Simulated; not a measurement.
Mg2GeN: single-point calculation

The run: single-point calculation of Mg2GeN (8 atoms in the cell). Method and program: DFT PBE, scalar-relativistic, plane waves, PAW, no spin polarisation.

The structure was made by a generator, so it may or may not be a known phase. Figures and captions count atoms from 1; the log counts them from 0 in places.

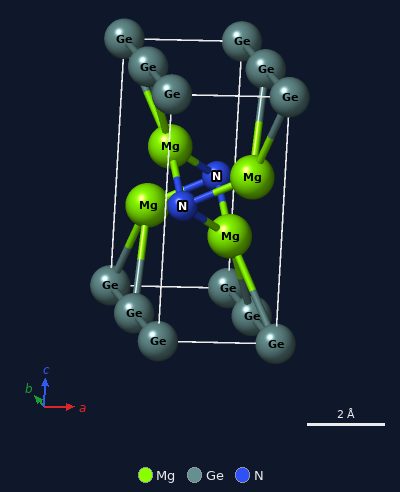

*The structure (ball-and-stick view of the cell of the calculation, seen slightly off an axis).*

Input
```yaml
crystal:
  lattice:
    - [3.1830881077, 0.0, 0.0]
    - [-0.0054842383, 5.5269840179, 0.0]
    - [-0.6213639627, -1.6296991025, 7.1549629454]
  atoms:
    - { symbol: Mg, position: [0.7205744799, 0.3758665598, 0.348529029] }
    - { symbol: Mg, position: [0.2204868283, 0.8664646033, 0.3572496151] }
    - { symbol: Mg, position: [0.7795131717, 0.1335353967, 0.6427503849] }
    - { symbol: Mg, position: [0.2794255201, 0.6241334402, 0.651470971] }
    - { symbol: Ge, position: [0.0, 0.0, 0.0] }
    - { symbol: Ge, position: [0.0, 0.5, 0.0] }
    - { symbol: "N", position: [0.2515527856, 0.2474062871, 0.4940098638] }
    - { symbol: "N", position: [0.7484472144, 0.7525937129, 0.5059901362] }
basis:
  ecutwfc: 420
kpoints:
  mp_grid: { grid: [6, 4, 4] }
hamiltonian:
  xc: pbe
scf:
  occupations: { method: gaussian, width: 0.1 }
  lower_state_search: "off"
output:
  forces: true
  stress: true
  eigenvalues: true
```

Machine: 1 thread of Intel Xeon @ 2.70GHz, 189 GiB of memory available, shared host.

Launched with:
```bash
dft run input.yaml --threads 1 --pin off --max-ram 2560MiB --backend cpu --events-out ev --progress --plain --runs-dir out
```

The program's output
```
Engine: dft, x86_64-unknown-linux-gnu
Pseudopotentials: kind: paw
Pseudopotential: Mg, paw, valence charge 10, recommended cutoff 420 eV (normal), Mg.paw
Pseudopotential: Ge, paw, valence charge 14, recommended cutoff 420 eV (normal), Ge.paw
Pseudopotential: N, paw, valence charge 5, recommended cutoff 420 eV (normal), N.paw
Functional definition: PBE
  parameter kappa = 0.804
  parameter beta = 0.06672455060314922
  exchange = pbe_x(kappa = kappa, mu = beta*pi^2/3)
  correlation = pbe_c(beta = beta)
Crystal: 8 atoms, lattice volume = 125.876 Å³
Basis set: ecut = 420 eV, 2475 PW (Γ), exchange–correlation on 48×80×100 points (8 copies of the dense FFT grid, shifted against one another)
Bands: 47, of which v1, the nominal top of the filled ones, is band 39 counted from 1 (38 counted from 0)
Symmetry: 2 space group operations
Space group: P-1 (ITA 2), of the structure as read, at distance tolerance 5.0e-5 Å
k-points: 52 of 96
Non-local potential: Mg, projectors of the file, l = 0: 3, l = 1: 2, l = 2: 1
Non-local potential: Ge, projectors of the file, l = 0: 2, l = 1: 2, l = 2: 3, l = 3: 1
Non-local potential: N, projectors of the file, l = 0: 2, l = 1: 2, l = 2: 1
PAW form: soft (Blöchl's): semilocal exchange-correlation on the pseudo side does not see the compensation charge
PAW one-centre angular grid: Mg, 110 points (default); XC on 64 Gauss nodes
PAW one-centre angular grid: Ge, 590 points (default); XC on 64 Gauss nodes
PAW one-centre angular grid: N, 110 points (default); XC on 64 Gauss nodes
Initial density: superposition of atomic densities (neutral atoms: chi_scale 0, normalization atom), corrected by the library's trained network
Initial wavefunctions: pseudopotential atomic-orbital guess
Functional: x = pbe(κ = 0.804, μ = 0.2195149727645171), c = pbe(β = 0.06672455060314922)
SCF iter   1: F=—  HF=-17056.525418 eV  |F-HF|=—  |Δ(HF+E_count)|=         —  Δρ=5.60e-3  dr2=1.59e-1  ethr=1.77e-3  ⟨swp⟩=6.2  Hψ=9789  notcnv=0  defer=6
preconditioner: auto → Kerker (q_TF=auto, 2.519 Å⁻¹)  [metal: Δε(μ)=0.062 eV  Ē_g=8.882 eV  σ=0.100 eV  W_gap=0.33  n_scr=34 (ndim 8)  ℏωp=16.9 eV  f_vac=0.000  D(μ)=1.98/eV (n_scr^D=8)]
SCF iter   2: F=—  HF=-17056.506133 eV  |F-HF|=—  |Δ(HF+E_count)|=   1.93e-2  Δρ=2.73e-3  dr2=6.45e-2  ethr=2.03e-4  ⟨swp⟩=1.0  Hψ=2861  notcnv=0  defer=12
SCF iter   3: F=—  HF=-17056.495510 eV  |F-HF|=—  |Δ(HF+E_count)|=   1.06e-2  Δρ=1.64e-3  dr2=3.14e-2  ethr=8.27e-5  ⟨swp⟩=1.0  Hψ=2321  notcnv=0  defer=12
SCF iter   4: F=—  HF=-17056.486980 eV  |F-HF|=—  |Δ(HF+E_count)|=   8.53e-3  Δρ=8.13e-4  dr2=1.74e-3  ethr=4.02e-5  ⟨swp⟩=2.0  Hψ=2732  notcnv=0  defer=12
SCF iter   5: F=—  HF=-17056.486613 eV  |F-HF|=—  |Δ(HF+E_count)|=   3.67e-4  Δρ=3.29e-4  dr2=2.51e-4  ethr=2.23e-6  ⟨swp⟩=2.0  Hψ=3957  notcnv=0  defer=92
SCF iter   6: F=—  HF=-17056.486447 eV  |F-HF|=—  |Δ(HF+E_count)|=   1.66e-4  Δρ=1.39e-4  dr2=3.14e-5  ethr=3.22e-7  ⟨swp⟩=2.0  Hψ=3519  notcnv=0  defer=92
SCF iter   7: F=—  HF=-17056.486450 eV  |F-HF|=—  |Δ(HF+E_count)|=   3.22e-6  Δρ=4.81e-5  dr2=3.46e-6  ethr=4.03e-8  ⟨swp⟩=2.0  Hψ=3515  notcnv=0  defer=98
SCF iter   8: F=—  HF=-17056.486451 eV  |F-HF|=—  |Δ(HF+E_count)|=   5.96e-7  Δρ=1.28e-5  dr2=2.66e-7  ethr=4.43e-9  ⟨swp⟩=2.1  Hψ=3493  notcnv=0  defer=98
SCF iter   9: F=-17056.486451 eV  HF=-17056.486451 eV  |F-HF|=1.45e-8  |Δ(HF+E_count)|=   5.73e-8  Δρ=4.44e-6  dr2=3.33e-8  ethr=1.28e-10  ⟨swp⟩=9.5  Hψ=9814  notcnv=0
SCF 1 converged in 9 iterations: F = -17056.486451 eV  dr2 = 3.33e-8
  greatest PAW one-centre occupation: 1.000 electrons in one spin orbital (limit 2), on the Mg atom at site 2 (counted from 0), in its partial waves of l = 0
SCF converged after 9 iterations
Free energy (F): -17056.486451 eV
Harris-Foulkes:  -17056.486451 eV  (|F-HF|=1.45e-8)
Internal energy: -17056.472590 eV  (E = F + TS)
E sigma→0 (E₀):  -17056.479521 eV
Entropy (-TS):   -0.013860 eV (-1.733 meV/atom)
Fermi energy:    7.913536 eV
--- Per-component energies (eV) ---
  E_band       = -1585.767151
  E_kinetic    = 788.491891
  E_local      = -11190.989728  (includes V_loc(G=0)·N_el)
  E_nonlocal   = 1302.947654
  E_hartree    = 4355.111134
  E_xc         = -390.026548
  E_vxc        = -435.098212  (∫ρ·V_xc dr)
  E_paw        = -5455.920726  (= ΣΔE_a)
  E_vpaw       = -761.343235  (= ΣTr[D̂ρ^β])
  E_aug_tail   = 0.000805  (compensation charges beyond the density's cutoff)
  E_ewald      = -6466.087073
  E_smearing   = -0.013860  (= −TS)
  E_closure    = 0.000000  (closes the sum)
  Σ components = -17056.486451   (vs F -17056.486451, Δ=0.00e0)
--- Forces (eV/Å), atoms counted from 1 ---
  atom   1  Mg     0.02276800    -0.03558145     0.16558740
  atom   2  Mg    -0.00781415     0.14452750     0.13307939
  atom   3  Mg     0.00781415    -0.14452750    -0.13307939
  atom   4  Mg    -0.02276800     0.03558145    -0.16558740
  atom   5  Ge     0.00000000     0.00000000     0.00000000
  atom   6  Ge     0.00000000     0.00000000     0.00000000
  atom   7  N      0.03256435     0.16089866     0.07522378
  atom   8  N     -0.03256435    -0.16089866    -0.07522378
  max |Σ_I F_I| component: 0.00e0 eV/Å
--- Stress (GPa, compression-positive) ---
       -1.019114      -0.170414      -0.231511
       -0.170413       0.768205      -0.281151
       -0.231510      -0.281151       0.212294
  P = ⅓ Tr σ = -0.0129 GPa (-0.129 kbar)
--- Band table (eV; the first three rows and the last of 52) ---
  k-point 0: bands = ["-66.7629", "-66.7576", "-66.5983", "-66.5917", "-33.5635", "-33.5293", "-33.5053", "-33.5047", "-33.4967", "-33.4814", "-33.3970", "-33.3588", "-33.3394", "-33.3348", "-33.3311", "-33.3192", "-16.6033", "-16.5438", "-16.5266", "-16.5058", "-16.4973", "-16.4491", "-16.4356", "-16.3949", "-16.3699", "-16.3494", "-5.8701", "-4.6506", "-2.4486", "1.2035", "2.4658", "3.3035", "3.8225", "5.7933", "6.6652", "6.7465", "7.3235", "7.4689", "7.5114", "8.9554", "10.7707", "11.4686", "12.6282", "14.1196", "14.1821", "14.3504", "14.4198"]
  k-point 1: bands = ["-66.7629", "-66.7576", "-66.5983", "-66.5917", "-33.5635", "-33.5293", "-33.5053", "-33.5047", "-33.4967", "-33.4814", "-33.3970", "-33.3588", "-33.3394", "-33.3348", "-33.3311", "-33.3192", "-16.6033", "-16.5438", "-16.5266", "-16.5058", "-16.4973", "-16.4491", "-16.4356", "-16.3949", "-16.3699", "-16.3494", "-5.8612", "-4.6511", "-2.5083", "1.2426", "2.8972", "3.1565", "3.9200", "5.5832", "5.6120", "6.6660", "7.4603", "7.4729", "7.9614", "10.1209", "10.2251", "11.5085", "12.4019", "13.6087", "13.9494", "14.3945", "15.2817"]
  k-point 2: bands = ["-66.7629", "-66.7576", "-66.5983", "-66.5917", "-33.5635", "-33.5293", "-33.5053", "-33.5047", "-33.4967", "-33.4814", "-33.3970", "-33.3588", "-33.3394", "-33.3348", "-33.3311", "-33.3192", "-16.6033", "-16.5438", "-16.5266", "-16.5058", "-16.4973", "-16.4491", "-16.4356", "-16.3950", "-16.3699", "-16.3494", "-5.8522", "-4.6516", "-2.5656", "1.2842", "3.0461", "3.9414", "3.9742", "4.1193", "5.5301", "6.6656", "7.4635", "7.4722", "8.5762", "9.6639", "11.5364", "11.5817", "11.9538", "12.3139", "14.3677", "14.8468", "15.1105"]
  k-point 51: bands = ["-66.7592", "-66.7592", "-66.5940", "-66.5938", "-33.5534", "-33.5434", "-33.5145", "-33.5064", "-33.4983", "-33.4962", "-33.3884", "-33.3774", "-33.3496", "-33.3417", "-33.3295", "-33.3271", "-16.5526", "-16.5330", "-16.5177", "-16.4906", "-16.4830", "-16.4616", "-16.4421", "-16.4118", "-16.3793", "-16.3643", "-4.6439", "-4.6422", "0.5747", "0.5893", "3.1927", "3.2224", "4.7858", "4.9097", "5.7850", "6.1885", "6.6571", "6.6577", "7.3042", "7.8115", "10.2417", "10.4940", "10.6966", "10.7081", "11.9980", "13.2020", "14.0296"]
```

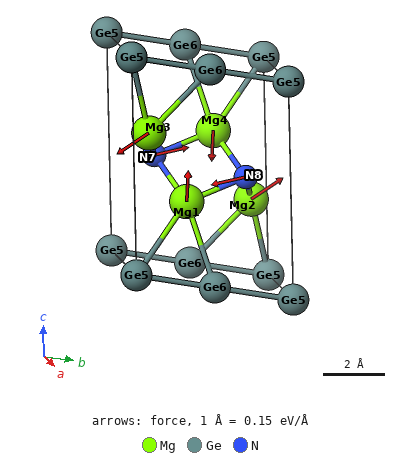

*Forces on the atoms as red arrows (ball-and-stick view of the cell of the calculation, seen slightly off an axis; atoms are numbered from 1 in the order of the input).*

The largest act on Mg2, Mg3 (0.20 eV/Å); N7, N8 (0.18 eV/Å); Mg1, Mg4 (0.17 eV/Å). The geometry is not a stationary point of this energy.

Summary

- outcome: converged
- space group (tolerance 0.01 Å): P-1 (2)
- electrons treated: 78
- free energy: −17056.4865 eV
- Fermi energy: 7.914 eV
- gap on the k-point mesh: none (metallic)
- pressure: −0.01 GPa
- largest force (length of the vector): 0.197 eV/Å
- wall time: 15 s
- peak memory: 0.53 GiB
